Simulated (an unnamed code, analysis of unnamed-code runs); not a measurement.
# V_Mg under the (010) surface of MgH2: energy against depth, part 3 of 3

How does the energy of V_Mg change with depth under the (010) face of MgH2? Model: a cell of 96 host atoms with 1 Mg taken out, a symmetric slab with vacuum.

unnamed code; plane-wave PAW DFT, PBEsol and LDA; a slab with vacuum, neutral defects.

So far. Step 3 (Does the supercell reconstruct?): Atoms end at most 0.01 Å from the small cell's positions, so the small cell's structure is at least a local minimum. Step 4 (The defect, layer by layer): Among the atoms that came to bonding distance: H67–H69 0.77 Å (from 2.74).

## 5. Energies and states

Level of this step: plane-wave PAW DFT, PBEsol, periodic cell with vacuum; single point of a neutral defect in a slab on the structure relaxed with PBEsol (unnamed code).

Single points on the relaxed structures give the energies, all at one sampling, and show where the defect's states lie.

File layer1_M0.point.pbesol/input.yaml:

```yaml
crystal:
  lattice:
    - [8.958144, 0.0, 0.0]
    - [0.0, 10.785244, 0.0]
    - [0.0, 0.0, 22.0]
  atoms:
    - { symbol: Mg, position: [0.27461027, 0.41308692, 0.33338956] }
    - { symbol: Mg, position: [0.50290187, 0.33177121, 0.44544609] }
[... 13 atom lines left out ...]
    - { symbol: H, position: [0.34113989, 0.45974212, 0.63578222] }
[... 5 atom lines left out ...]
    - { symbol: H, position: [0.40125037, 0.16748894, 0.6379268] }
[... 42 atom lines left out ...]
    - { symbol: H, position: [0.64976195, 0.26407268, 0.59799584] }
[... 1 atom line left out ...]
    - { symbol: H, position: [0.66243627, 0.23209697, 0.73176216] }
[... 1 atom line left out ...]
    - { symbol: H, position: [0.66227215, 0.27539194, 0.70394298] }
[... 25 atom lines left out ...]
    - { symbol: H, position: [0.61999677, 0.54764889, 0.59154446] }
basis:
  ecutwfc: 420
  xc_grid: 2
hamiltonian:
  xc: pbesol
kpoints:
  mp_grid: { grid: [1, 1, 1] }
scf:
  occupations: { method: fermi_dirac, width: 0.01 }
  max_iter: 100
output:
  forces: true
  eigenvalues: true
  eigenstates: { localisation: true }
  populations: true
  write_density: true
  write_potential: true
  volumetric_format: npy
checkpoint:
  write: "../layer1_M0.point.pbesol.run"
  compress: false
  write_wavefunctions: false
  write_every: 100000
```

Started as:

```bash
$ dft run input.yaml --threads 8 --pin off --max-ram 18841MiB --backend cpu --events-out ev --progress --plain --runs-dir out
```

Numbers of over 12 decimals in the logs are rounded to 6 here.

The log of the run:

```text
[...]
Crystal: 95 atoms, lattice volume = 2125.547 Å³
Basis set: ecut = 420 eV, 41501 PW (Γ), exchange–correlation on 120×150×300 points (8 copies of the dense FFT grid, shifted against one another)
Bands: 282, of which v1, the nominal top of the filled ones, is band 187 counted from 1 (186 counted from 0)
Symmetry: 1 space group operations
[...]
k-points: 1
[...]
SCF iter   1: F=—  HF=-60282.659327 eV  |F-HF|=—  |Δ(HF+E_count)|=         —  Δρ=4.24e-3  dr2=3.56e-1  ethr=1.77e-3  ⟨swp⟩=8.0  Hψ=1301  notcnv=0  defer=67
[...]
SCF iter   7: F=-60282.540399 eV  HF=-60282.540399 eV  |F-HF|=1.26e-8  |Δ(HF+E_count)|=   7.39e-7  Δρ=7.97e-7  dr2=2.65e-8  ethr=2.67e-11  ⟨swp⟩=23.0  Hψ=2528  notcnv=0
SCF 1 converged in 7 iterations: F = -60282.540399 eV  dr2 = 2.65e-8
[...]
WARN: The output density's exchange-correlation potential varies sharply where the density is thin. Do not read a vacuum level from v_tot or v_xc, or from such a field of the output density. [...]
SCF converged after 7 iterations
Free energy (F): -60282.540399 eV
[...]
Internal energy: -60282.540399 eV  (E = F + TS)
E sigma→0 (E₀):  -60282.540399 eV
Fermi energy:    -0.401644 eV
[...]
--- Forces (eV/Å), atoms counted from 1 ---
  atom   1  Mg    -0.00001565    -0.00013848     0.00002147
  atom   2  Mg     0.00013882    -0.00196537     0.00196432
  [... 4 atoms left out ...]
  atom   7  Mg     0.00308602    -0.00190941     0.00356655
  [... 8 atoms left out ...]
  atom  16  H     -0.00083717    -0.00015226     0.00000582
  [... 5 atoms left out ...]
  atom  22  H      0.00225474    -0.00106621    -0.00192030
  [... 29 atoms left out ...]
  atom  52  Mg    -0.00425737     0.00055521     0.00353070
  [... 1 atom left out ...]
  atom  54  Mg    -0.00232920    -0.00563337     0.00709620
  [... 9 atoms left out ...]
  atom  64  H      0.00343002    -0.00306001     0.00199517
  atom  65  H     -0.00097492     0.01116849    -0.00937542
  [... 1 atom left out ...]
  atom  67  H     -0.00021404     0.01117297    -0.01665107
  [... 1 atom left out ...]
  atom  69  H      0.00174766    -0.00949406     0.01785827
  [... 25 atoms left out ...]
  atom  95  H      0.00122027    -0.00032513    -0.00008953
  max |Σ_I F_I| component: 9.91e-5 eV/Å
--- Band table (eV) ---
[...]
--- Löwdin populations: 95 sites ---
  site symbol       q [e]
     0     Mg      8.5822
     1     Mg      8.5772
  [... 4 atoms left out ...]
     6     Mg      8.5797
  [... 8 atoms left out ...]
    15      H      1.6402
  [... 5 atoms left out ...]
    21      H      1.6448
  [... 29 atoms left out ...]
    51     Mg      8.5846
  [... 1 atom left out ...]
    53     Mg      8.5663
  [... 9 atoms left out ...]
    63      H      1.6555
    64      H      1.6578
  [... 1 atom left out ...]
    66      H      0.9681
  [... 1 atom left out ...]
    68      H      0.9774
  [... 25 atoms left out ...]
    94      H      1.6645
  spilling = 0.007741 (of n_electrons = 374.000000)
```

Wall time 13 s (8 threads of Arm Neoverse V1, shared host); peak memory 2 GiB.

The column dr2 measures how far the density is from self-consistency, as an energy; F and HF (Harris–Foulkes) agree once it is small.

From eigenstates.tsv, first k-point; energies on the run's zero. The participation number counts the atoms that a state is spread over, of 95; bands count from 0.

```
spin  band  energy (eV)  occupation  participation  largest share on  share
both   181       -2.536        2.00           28.7               H65   0.12
both   182       -2.467        2.00           13.6               H12   0.10
both   183       -2.363        2.00           28.3               H22   0.12
both   184       -2.252        2.00           12.9               H16   0.24
both   185       -1.985        2.00           11.9               H19   0.15
both   186       -1.842        2.00           20.5               H58   0.08
both   187        1.039        0.00           52.3               Mg1   0.03
both   188        1.259        0.00           44.3              Mg77   0.05
both   189        1.409        0.00           58.7              Mg54   0.05
both   190        1.645        0.00           65.0              Mg54   0.03
both   191        1.831        0.00           54.9              Mg78   0.05
```

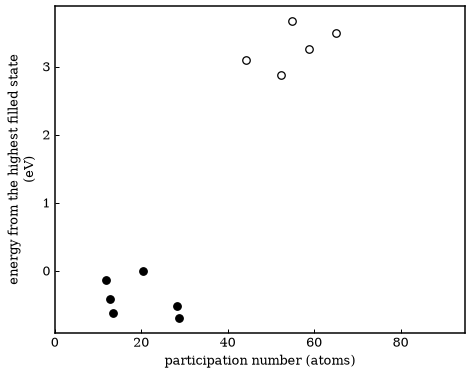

States next to the filling edge at the first k-point: energy against spread. Filled marks are occupied, open marks empty.

Under PBEsol, periodic cell with vacuum at the zone centre alone, the highest filled state is spread over 21 of 95 atoms, and the lowest empty one, 2.88 eV above it, is spread over 52 of 95 atoms.

Löwdin populations of the atoms near the centre, and their excess over far atoms of the same element, which can also hold differences between inequivalent host sites (the log counts sites from 0):

```
atom  distance from the centre (Å)  electrons  excess
 H69                          1.63      0.977  -0.688
 H65                          2.04      1.658  -0.007
 H16                          2.21      1.640  -0.025
 H67                          2.21      0.968  -0.697
 H22                          2.22      1.645  -0.020
 H95                          2.94      1.664  -0.001
 Mg7                          2.95      8.580  -0.001
 H64                          3.05      1.656  -0.009
```

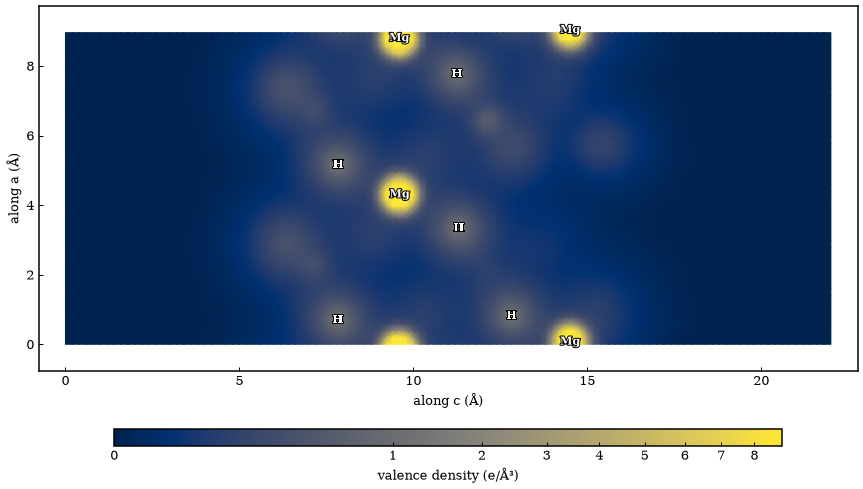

Valence density in the ca plane at fractional y = 0.337, through the centre, with atoms of Mg and H within 0.45 Å of it. It is the smooth field of the valence electrons, not physical close to the nuclei. The colour scale is stretched toward low values.

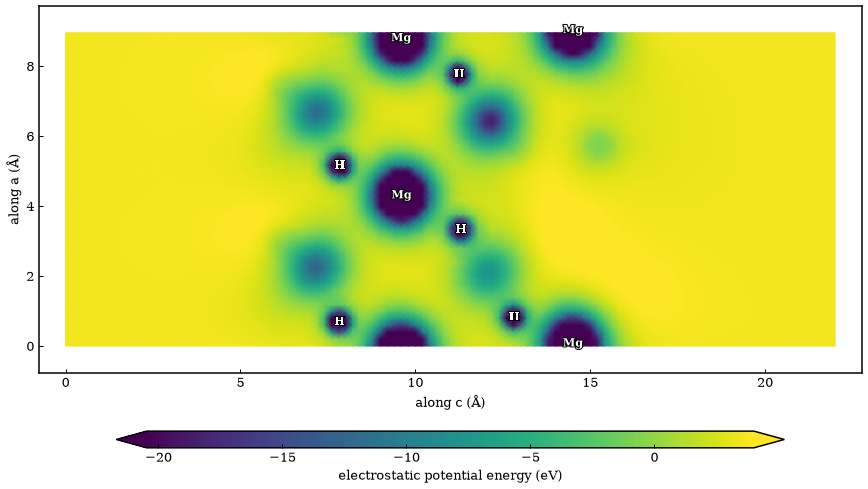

Electrostatic potential energy in the ca plane at fractional y = 0.337, through the centre, with atoms of Mg and H within 0.45 Å of it. With pseudopotentials it is smooth inside the atoms' cores, unlike the true potential.

Against the clean slab and Mg (hcp):

```
layer  depth (Å)  total moment (μB)  formation energy (eV)  against the deepest layer (eV)
    1       0.86                  0                   0.99                           -4.23
    1       0.86                  2                   3.10                           -2.12
    2       3.30                  0                   5.22                            0.00
    2       3.30                  2                   5.30                            0.08
```

## 6. The same structures under LDA

LDA on the same structures tests whether the order of the layers belongs to the functional.

layer1_M0.point.lda/input.yaml, as its differences from layer1_M0.point.pbesol/input.yaml of step 5:

```diff
@@ -24,3 +24,3 @@
 hamiltonian:
-  xc: pbesol
+  xc: lda
 kpoints:
@@ -29,3 +29,3 @@
   occupations: { method: fermi_dirac, width: 0.01 }
-  max_iter: 100
+  max_iter: 80
 output:
@@ -35,7 +35,4 @@
   populations: true
-  write_density: true
-  write_potential: true
-  volumetric_format: npy
 checkpoint:
-  write: "../layer1_M0.point.pbesol.run"
+  write: "../layer1_M0.point.lda.run"
   compress: false
```

The log of the run:

```text
[...]
Crystal: 95 atoms, lattice volume = 2125.547 Å³
Basis set: ecut = 420 eV, 41501 PW (Γ), exchange–correlation on 120×150×300 points (8 copies of the dense FFT grid, shifted against one another)
Bands: 282, of which v1, the nominal top of the filled ones, is band 187 counted from 1 (186 counted from 0)
Symmetry: 1 space group operations
[...]
k-points: 1
[...]
SCF iter   1: F=—  HF=-59958.449863 eV  |F-HF|=—  |Δ(HF+E_count)|=         —  Δρ=7.78e-3  dr2=9.49e-1  ethr=1.77e-3  ⟨swp⟩=7.0  Hψ=1184  notcnv=0  defer=83
[...]
SCF iter   7: F=-59958.010614 eV  HF=-59958.010614 eV  |F-HF|=2.57e-9  |Δ(HF+E_count)|=   8.27e-7  Δρ=1.04e-6  dr2=3.96e-8  ethr=2.67e-11  ⟨swp⟩=18.0  Hψ=2051  notcnv=0
SCF 1 converged in 7 iterations: F = -59958.010614 eV  dr2 = 3.96e-8
[...]
SCF converged after 7 iterations
Free energy (F): -59958.010614 eV
[...]
[... 9 atoms left out ...]
  atom  64  H      0.00611452    -0.00676929    -0.02323758
  atom  65  H     -0.00168776     0.02179187    -0.03833102
  [... 1 atom left out ...]
  atom  67  H      0.00758640    -0.17594829     0.16259336
  [... 1 atom left out ...]
  atom  69  H      0.01198049     0.14272917    -0.24198653
  [... 25 atoms left out ...]
  atom  95  H      0.01989327     0.03389834    -0.00805094
  max |Σ_I F_I| component: 5.30e-5 eV/Å
--- Band table (eV) ---
[...]
--- Löwdin populations: 95 sites ---
  site symbol       q [e]
     0     Mg      8.5991
     1     Mg      8.5909
  [... 4 atoms left out ...]
     6     Mg      8.5929
  [... 8 atoms left out ...]
    15      H      1.6296
  [... 5 atoms left out ...]
    21      H      1.6336
  [... 29 atoms left out ...]
    51     Mg      8.6001
  [... 1 atom left out ...]
    53     Mg      8.5828
  [... 9 atoms left out ...]
    63      H      1.6437
    64      H      1.6473
  [... 1 atom left out ...]
    66      H      0.9690
  [... 1 atom left out ...]
    68      H      0.9808
  [... 25 atoms left out ...]
    94      H      1.6546
  spilling = 0.008178 (of n_electrons = 374.000000)
[key lines of the parts left out:]
Fermi energy:    -0.598727 eV
```

Wall time 11 s (8 threads); peak memory 1.8 GiB.

Against the clean slab and Mg (hcp):

```
layer  depth (Å)  total moment (μB)  formation energy (eV)  against the deepest layer (eV)
    1       0.86                  0                   1.14                           -4.10
    1       0.86                  2                   3.45                           -1.79
    2       3.30                  0                   5.24                            0.00
    2       3.30                  2                   5.35                            0.11
```

The highest layer obtained now stands −4.10 eV from the deepest, against −4.23 eV before.

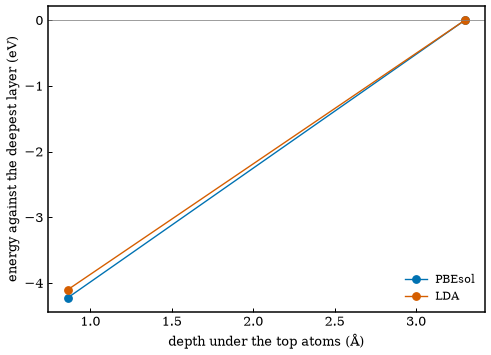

Lowest energy of the defect in each layer, against the deepest one.

## 7. Summary of results

```
highest less deepest of the layers obtained (PBEsol)   : -4.23 eV
layer of the lowest energy (PBEsol), structures unlike : 1
highest less deepest of the layers obtained (LDA)      : -4.10 eV
layer of the lowest energy (LDA), structures unlike    : 1
```

**Reading.** Under PBEsol V_Mg is 4.23 eV lower in layer 1 than in layer 2, 3.3 Å down. But host atoms moved by over 1.2 Å in layer 1 at 0 μB (2.7 Å) and layer 1 at 2 μB (4.3 Å): the surface or the defect's shell rebuilt itself there, so the layers are not compared like for like and these differences are no segregation energies. The functionals give the same layer as lowest. The clean slab's gap at this sampling is 2.87 eV. Limits: neutral states alone; one site a layer, which need not be the same crystallographic site in every layer, at most four layers; one defect on one side of the slab, 9.0 Å from its images and with no dipole correction; the deepest layer of so thin a slab is not yet bulk, and the thickness was not varied; the in-plane lattice is the database's, not relaxed here; no adsorbates, no temperature.

[Logs are printed without paths, hosts, clocks, repeated set-up lines and the standing remarks that a program may print on its own settings, such as how far it seeks lower states.]

[Hosts, paths, dates, database ids (printed as entryN), source tags and the programs' standing remarks are cut or masked in the printed files.]

[Maps of the electrostatic potential energy from the unnamed code leave out the sawtooth potential of an applied field or a dipole correction, so their vacuum need not be flat.]
